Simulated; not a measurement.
**Molecular dynamics, with input and output: CH$_{5}$BSSi (part 1 of 2)**

System: CH$_{5}$BSSi, SMILES C[SiH]1BS1.
Method: RKS BLYP-d4/6-31G*.

The geometry comes from this level: PBE0-D4/def2-TZVP. Figures and captions count atoms from 1; the log counts them from 0 in places.

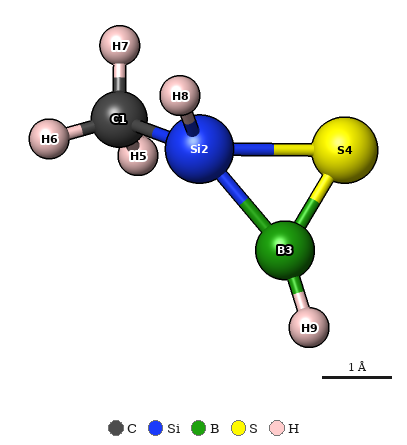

Fig. 1: The starting structure (ball-and-stick view, seen at a tilt; atoms are numbered from 1 in the order of the input). Bond lengths as drawn: B–H 1.19 Å, B–S 1.77 Å, B–Si 1.93 Å, C–H 1.09 Å, C–Si 1.86 Å, H–Si 1.48 Å and S–Si 2.17 Å.

Key numbers:

- outcome: finished
- mean temperature over the second half: 347 K
- trajectory: 30 steps, 60 fs
- ensemble: nvt_nose_hoover
- temperature in the input: 700 K
- time step: 2 fs
- potential energy (last step): −20505.8763 eV
- mean-field energy (last step): −20505.4377 eV
- dispersion energy (last step): −0.4385 eV
- SCF solution under orbital rotations (last step): stable
- largest force (length of the vector) (last step): 3.544 eV/Å
- dipole moment (last step): 2.74 D
- hardware: 2 threads of Arm Neoverse V2, 23 GiB of memory available, shared host
- wall time: 37 s (CPU time 72 s)
- peak memory: 0.11 GiB

Notes:

So short a trajectory is not equilibrated. The mean temperature stays far from the 700 K of the thermostat over the second half: the run isn't equilibrated.

Input:
```yaml
crystal:
  periodic: [false, false, false]
  atoms:
    - {symbol: C, position_ang: [-0.467593, 1.367558, -0.015481]}
    - {symbol: Si, position_ang: [0.214297, -0.287679, -0.533463]}
    - {symbol: B, position_ang: [0.871448, -1.656192, 0.659488]}
    - {symbol: S, position_ang: [-0.808574, -2.035654, 0.251648]}
    - {symbol: H, position_ang: [-0.682505, 1.376863, 1.054127]}
    - {symbol: H, position_ang: [0.262244, 2.153750, -0.227910]}
    - {symbol: H, position_ang: [-1.384327, 1.600781, -0.561501]}
    - {symbol: H, position_ang: [0.423488, -0.364860, -2.000935]}
    - {symbol: H, position_ang: [1.660120, -2.200966, 1.356726]}
basis:
  gaussian: {orbitals: "6-31G*"}
hamiltonian: {xc: {name: BLYP}, dispersion: d4}
md: {timestep: 2 fs, n_steps: 30, ensemble: nvt_nose_hoover, temperature: 700, initial_velocities: maxwell_boltzmann, seed: 293}
```

Command:
```bash
dft run in.yaml --threads 2 --pin off --events-out ev --progress --plain --max-ram 4352MiB
```

Log:
```
Functional definition: BLYP
  name "BLYP"
  cite "Becke, Phys. Rev. A 38, 3098 (1988) doi:10.1103/PhysRevA.38.3098"
  cite "Lee, Yang & Parr, Phys. Rev. B 37, 785 (1988) doi:10.1103/PhysRevB.37.785"
  parameter beta = 0.0042
  parameter a = 0.04918
  parameter b = 0.132
  parameter c = 0.2533
  parameter d = 0.349
  exchange = b88_x(beta = beta)
  correlation = lyp_c(a = a, b = b, c = c, d = d)
944 factors; their error is unknown
mean field evaluation 1: about -20498.1456 eV, gradient 5.5e1 eV
mean field evaluation 2: about -20487.7244 eV, gradient 7.7e1 eV
mean field evaluation 4: about -20505.6555 eV, gradient 8.0e0 eV
mean field evaluation 8: about -20505.8661 eV, gradient 1.8e-1 eV
mean field evaluation 16: about -20505.7872 eV, gradient 1.8e-4 eV
mean field -20505.78720996 eV, -753.5737806444 hartree, gradient 5.6e-5 eV, S^2 0.000000; 0 other end points of the search recorded, 0 dependent functions left out
the calculation of the forces begins
reference -20505.78753239 eV, -753.5737924933 hartree; 23, 23 occupied and 55, 55 virtual orbitals, 944 factors
md step     0: t =     0.00 fs  T =   700.0 K  F+E_penalty+E_count = -20506.23353167 eV  E_kin = 0.633374 eV  conserved = -20505.60015768 eV  (27 SCF iters)
these checks for a lower state are left out or cut short: starts, cluster_reference, orbital_swaps, neighbouring_geometries, increment
944 factors; their error is unknown
mean field -20505.50894555 eV, -753.5635546159 hartree, gradient 1.1e-5 eV, S^2 0.000000; 0 other end points of the search recorded, 0 dependent functions left out
the calculation of the forces begins
reference -20505.50926630 eV, -753.5635664030 hartree; 23, 23 occupied and 55, 55 virtual orbitals, 944 factors
md step     1: t =     2.00 fs  T =   486.6 K  F+E_penalty+E_count = -20505.95550989 eV  E_kin = 0.440305 eV  conserved = -20505.51521817 eV  (30 SCF iters, 7 dispersion substeps)
[... from here on the SCF iterations and repeated set-up lines of each step are left out, up to the last step ...]
md step     2: t =     4.00 fs  T =   470.4 K  F+E_penalty+E_count = -20505.99439221 eV  E_kin = 0.425600 eV  conserved = -20505.56891166 eV  (29 SCF iters, 7 dispersion substeps)
md step     3: t =     6.00 fs  T =   406.5 K  F+E_penalty+E_count = -20505.92573624 eV  E_kin = 0.367810 eV  conserved = -20505.55824815 eV  (29 SCF iters, 7 dispersion substeps)
md step     4: t =     8.00 fs  T =   272.0 K  F+E_penalty+E_count = -20505.77029212 eV  E_kin = 0.246154 eV  conserved = -20505.52471826 eV  (31 SCF iters, 7 dispersion substeps)
md step     5: t =    10.00 fs  T =   410.8 K  F+E_penalty+E_count = -20505.94150893 eV  E_kin = 0.371665 eV  conserved = -20505.57083702 eV  (30 SCF iters, 7 dispersion substeps)
md step     6: t =    12.00 fs  T =   405.3 K  F+E_penalty+E_count = -20505.91992475 eV  E_kin = 0.366750 eV  conserved = -20505.55478320 eV  (30 SCF iters, 7 dispersion substeps)
md step     7: t =    14.00 fs  T =   381.9 K  F+E_penalty+E_count = -20505.88188253 eV  E_kin = 0.345554 eV  conserved = -20505.53865248 eV  (30 SCF iters, 7 dispersion substeps)
md step     8: t =    16.00 fs  T =   522.8 K  F+E_penalty+E_count = -20506.05050612 eV  E_kin = 0.473025 eV  conserved = -20505.58077461 eV  (30 SCF iters, 7 dispersion substeps)
md step     9: t =    18.00 fs  T =   444.5 K  F+E_penalty+E_count = -20505.94041447 eV  E_kin = 0.402152 eV  conserved = -20505.54269109 eV  (31 SCF iters, 7 dispersion substeps)
md step    10: t =    20.00 fs  T =   436.6 K  F+E_penalty+E_count = -20505.94555281 eV  E_kin = 0.395028 eV  conserved = -20505.55610581 eV  (30 SCF iters, 7 dispersion substeps)
md step    11: t =    22.00 fs  T =   452.8 K  F+E_penalty+E_count = -20505.96015829 eV  E_kin = 0.409745 eV  conserved = -20505.55728278 eV  (30 SCF iters, 7 dispersion substeps)
md step    12: t =    24.00 fs  T =   431.6 K  F+E_penalty+E_count = -20505.95236713 eV  E_kin = 0.390542 eV  conserved = -20505.57009538 eV  (31 SCF iters, 7 dispersion substeps)
md step    13: t =    26.00 fs  T =   289.1 K  F+E_penalty+E_count = -20505.79865979 eV  E_kin = 0.261583 eV  conserved = -20505.54659421 eV  (30 SCF iters, 7 dispersion substeps)
md step    14: t =    28.00 fs  T =   205.6 K  F+E_penalty+E_count = -20505.72225852 eV  E_kin = 0.186037 eV  conserved = -20505.54670249 eV  (31 SCF iters, 7 dispersion substeps)
md step    15: t =    30.00 fs  T =   317.7 K  F+E_penalty+E_count = -20505.84109008 eV  E_kin = 0.287462 eV  conserved = -20505.56527192 eV  (30 SCF iters, 7 dispersion substeps)
md step    16: t =    32.00 fs  T =   281.2 K  F+E_penalty+E_count = -20505.80126964 eV  E_kin = 0.254398 eV  conserved = -20505.55996972 eV  (30 SCF iters, 7 dispersion substeps)
md step    17: t =    34.00 fs  T =   278.7 K  F+E_penalty+E_count = -20505.77243620 eV  E_kin = 0.252202 eV  conserved = -20505.53482162 eV  (29 SCF iters, 7 dispersion substeps)
md step    18: t =    36.00 fs  T =   434.4 K  F+E_penalty+E_count = -20505.95916217 eV  E_kin = 0.393012 eV  conserved = -20505.58280091 eV  (30 SCF iters, 7 dispersion substeps)
md step    19: t =    38.00 fs  T =   294.5 K  F+E_penalty+E_count = -20505.78000020 eV  E_kin = 0.266481 eV  conserved = -20505.53239525 eV  (30 SCF iters, 7 dispersion substeps)
md step    20: t =    40.00 fs  T =   344.3 K  F+E_penalty+E_count = -20505.84790203 eV  E_kin = 0.311491 eV  conserved = -20505.55738313 eV  (30 SCF iters, 7 dispersion substeps)
md step    21: t =    42.00 fs  T =   373.5 K  F+E_penalty+E_count = -20505.89276035 eV  E_kin = 0.337964 eV  conserved = -20505.57827232 eV  (31 SCF iters, 7 dispersion substeps)
md step    22: t =    44.00 fs  T =   217.1 K  F+E_penalty+E_count = -20505.68613157 eV  E_kin = 0.196475 eV  conserved = -20505.51530511 eV  (31 SCF iters, 7 dispersion substeps)
md step    23: t =    46.00 fs  T =   350.7 K  F+E_penalty+E_count = -20505.85755329 eV  E_kin = 0.317307 eV  conserved = -20505.56814481 eV  (31 SCF iters, 7 dispersion substeps)
md step    24: t =    48.00 fs  T =   316.6 K  F+E_penalty+E_count = -20505.81574512 eV  E_kin = 0.286461 eV  conserved = -20505.55996289 eV  (30 SCF iters, 7 dispersion substeps)
md step    25: t =    50.00 fs  T =   218.3 K  F+E_penalty+E_count = -20505.68039953 eV  E_kin = 0.197486 eV  conserved = -20505.51594160 eV  (30 SCF iters, 7 dispersion substeps)
md step    26: t =    52.00 fs  T =   420.1 K  F+E_penalty+E_count = -20505.92865218 eV  E_kin = 0.380084 eV  conserved = -20505.58458257 eV  (30 SCF iters, 7 dispersion substeps)
md step    27: t =    54.00 fs  T =   426.5 K  F+E_penalty+E_count = -20505.87676907 eV  E_kin = 0.385914 eV  conserved = -20505.53097880 eV  (31 SCF iters, 7 dispersion substeps)
md step    28: t =    56.00 fs  T =   445.8 K  F+E_penalty+E_count = -20505.92362176 eV  E_kin = 0.403332 eV  conserved = -20505.56480012 eV  (30 SCF iters, 7 dispersion substeps)
md step    29: t =    58.00 fs  T =   410.4 K  F+E_penalty+E_count = -20505.86680358 eV  E_kin = 0.371299 eV  conserved = -20505.54446350 eV  (31 SCF iters, 7 dispersion substeps)
these checks for a lower state are left out or cut short: starts, cluster_reference, orbital_swaps, neighbouring_geometries, increment
944 factors; their error is unknown
mean field -20505.43741845 eV, -753.5609260433 hartree, gradient 1.3e-5 eV, S^2 0.000000; 0 other end points of the search recorded, 0 dependent functions left out
the calculation of the forces begins
reference -20505.43774058 eV, -753.5609378815 hartree; 23, 23 occupied and 55, 55 virtual orbitals, 944 factors
944 factors; their error is unknown
mean field evaluation 256: about -20505.5181 eV, gradient 1.8e-1 eV
mean field -20505.43741845 eV, -753.5609260433 hartree, gradient 1.4e-5 eV, S^2 0.000000; 1 other end points of the search recorded, 0 dependent functions left out
the calculation of the forces begins
reference -20505.43774058 eV, -753.5609378815 hartree; 23, 23 occupied and 55, 55 virtual orbitals, 944 factors
md step    30: t =    60.00 fs  T =   422.4 K  F+E_penalty+E_count = -20505.87596008 eV  E_kin = 0.382199 eV  conserved = -20505.54719809 eV  (28 SCF iters, 7 dispersion substeps)
```

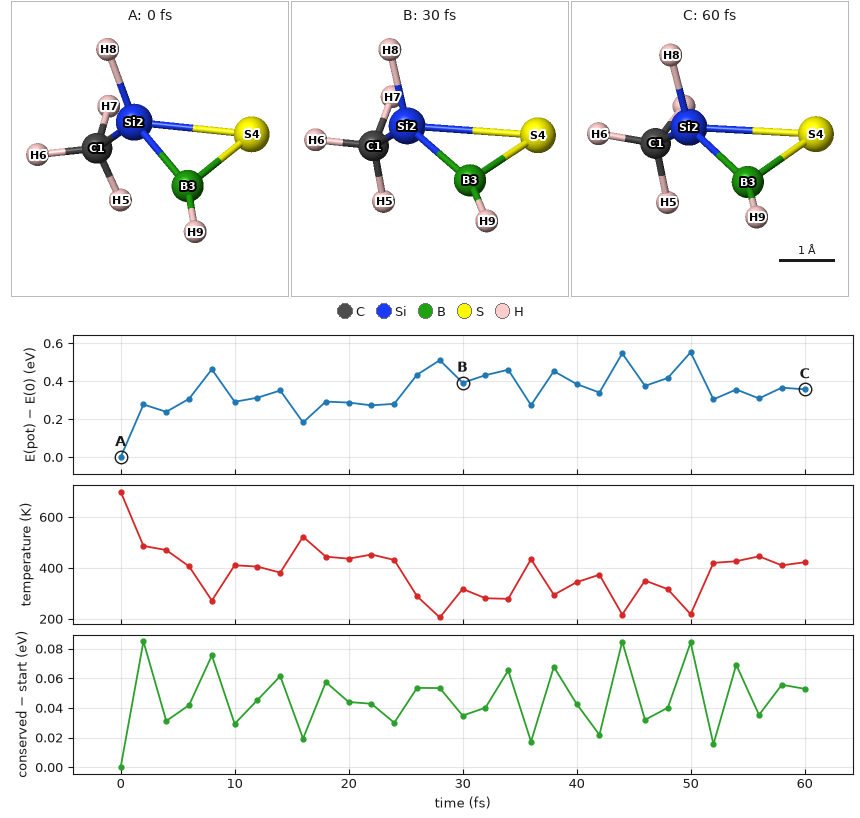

Fig. 2: Frames of the molecular dynamics (ball-and-stick, seen at a tilt) above the curves, on which the letters mark them. The trajectory kept here has 31 frames over 60 fs. The temperature starts at 700 K, ranges from 206 to 700 K and averages 347 K over the second half. The potential energy ends 0.358 eV above its first value. The conserved quantity stays within 0.085 eV. After an unweighted best fit of the last frame on the first, the root-mean-square displacement is 0.22 Å.

```
Total energy: -20505.87628221 eV, -753.5770539891 hartree
Atom 0 at    -0.516833     1.398986    -0.099999 Å, force    -2.316528     0.107690     2.679731 eV/Å
Atom 1 at     0.290476    -0.201084    -0.474354 Å, force    -0.065499    -2.081506     0.592164 eV/Å
Atom 2 at     0.924656    -1.736336     0.574896 Å, force    -0.988361    -0.362988     0.065163 eV/Å
Atom 3 at    -0.869537    -2.087890     0.274512 Å, force     1.422234     0.679787     0.016016 eV/Å
Atom 4 at    -0.641546     1.649712     1.051651 Å, force     0.576726    -0.469702    -1.979597 eV/Å
Atom 5 at     0.092179     2.123453    -0.578692 Å, force     0.485345     1.439906    -0.563762 eV/Å
Atom 6 at    -1.587528     1.412478    -0.477379 Å, force     1.038242     0.099920    -0.047235 eV/Å
Atom 7 at     0.477672    -0.450358    -1.901740 Å, force     0.001142     0.299414    -0.752478 eV/Å
Atom 8 at     1.770802    -2.436060     1.066834 Å, force    -0.153299     0.287478    -0.010002 eV/Å
Dipole moment:     0.093137     0.559206    -0.062790 e Å
```

Trajectory as extended XYZ (Å, eV, eV/Å), 23 of the 31 frames kept, from step=0 to step=30:
```
9
Properties=species:S:1:pos:R:3:forces:R:3 step=0 time_fs=0.0 energy=-20506.23353 temperature=700.0
C    -0.4676    1.3676   -0.0155   -0.0784   0.0828   0.0038
Si    0.2143   -0.2877   -0.5335    0.5353   0.2638  -0.3135
B     0.8714   -1.6562    0.6595    0.5036   0.0455   0.1616
S    -0.8086   -2.0357    0.2516   -0.9005  -0.7167   0.1349
H    -0.6825    1.3769    1.0541   -0.0771   0.0363   0.3310
H     0.2622    2.1538   -0.2279    0.2157   0.2627  -0.0515
H    -1.3843    1.6008   -0.5615   -0.3000   0.1107  -0.1444
H     0.4235   -0.3649   -2.0009    0.0039  -0.0109  -0.2125
H     1.6601   -2.2010    1.3567    0.0975  -0.0742   0.0906
9
Properties=species:S:1:pos:R:3:forces:R:3 step=1 time_fs=2.0 energy=-20505.95551 temperature=486.6
C    -0.4738    1.3654   -0.0293    1.7656   1.4115  -1.9032
Si    0.2197   -0.2771   -0.5231    0.8124  -0.0571  -1.3825
B     0.8649   -1.6785    0.6605   -1.1119   1.4212  -1.3990
S    -0.8102   -2.0405    0.2534   -0.9481  -0.6992   0.1628
H    -0.6186    1.3430    0.9947   -0.7231   0.1084   2.5518
H     0.2664    2.2316   -0.2192   -0.7594  -1.1081   0.0473
H    -1.3767    1.5887   -0.5734   -0.7581   0.2158  -0.2253
H     0.3859   -0.3484   -2.0506   -0.0481  -0.0544   0.6174
H     1.6665   -2.1245    1.2766    1.7707  -1.2380   1.5308
9
Properties=species:S:1:pos:R:3:forces:R:3 step=3 time_fs=6.0 energy=-20505.92574 temperature=406.5
C    -0.4714    1.3757   -0.0686   -0.6698   0.7781   2.0792
Si    0.2339   -0.2566   -0.5088    0.7783  -0.4237  -2.0170
B     0.8439   -1.7090    0.6499    2.0388   0.4642   0.4543
S    -0.8169   -2.0526    0.2576   -1.0797  -0.6296   0.1402
H    -0.5712    1.2932    1.0883   -0.5337   0.4118  -1.5059
H     0.1879    2.2523   -0.2006    0.1644  -0.2327  -0.2926
H    -1.4315    1.5842   -0.6063    0.3408  -0.1093   0.6280
H     0.3065   -0.3242   -2.0651    0.0621  -0.1822   0.8559
H     1.8465   -2.0972    1.2662   -1.1012  -0.0767  -0.3421
9
Properties=species:S:1:pos:R:3:forces:R:3 step=4 time_fs=8.0 energy=-20505.77029 temperature=272.0
C    -0.4706    1.3862   -0.0814   -2.1087  -0.8917   2.6675
Si    0.2427   -0.2471   -0.5059    0.6102  -0.5195  -1.4849
B     0.8406   -1.7206    0.6449    2.7101   0.3118   0.7790
S    -0.8222   -2.0599    0.2599   -0.9377  -0.5185   0.1479
H    -0.5804    1.2887    1.0860   -0.4327   0.4763  -1.6928
H     0.1407    2.2288   -0.2038    1.3771   1.4171  -0.5304
H    -1.4519    1.5794   -0.5946    0.4848  -0.1575   0.5736
H     0.2689   -0.3213   -2.0208    0.1493  -0.2495   0.2614
H     1.9103   -2.1019    1.2641   -1.8524   0.1314  -0.7213
9
Properties=species:S:1:pos:R:3:forces:R:3 step=5 time_fs=10.0 energy=-20505.94151 temperature=410.8
C    -0.4766    1.3938   -0.0855   -0.9310  -0.1473   1.6393
Si    0.2524   -0.2383   -0.5049    0.4605  -0.6222  -0.5708
B     0.8470   -1.7311    0.6426    2.0588   0.4731   0.4363
S    -0.8286   -2.0677    0.2624   -0.5577  -0.3411   0.1964
H    -0.6062    1.3025    1.0188   -0.3639   0.4184  -0.2199
H     0.1461    2.2596   -0.2273    0.6840   0.5569  -0.3687
H    -1.4538    1.5685   -0.5609   -0.0229  -0.0239   0.0319
H     0.2369   -0.3279   -1.9665    0.2046  -0.3058  -0.6485
H     1.9031   -2.1016    1.2343   -1.5325  -0.0082  -0.4961
```
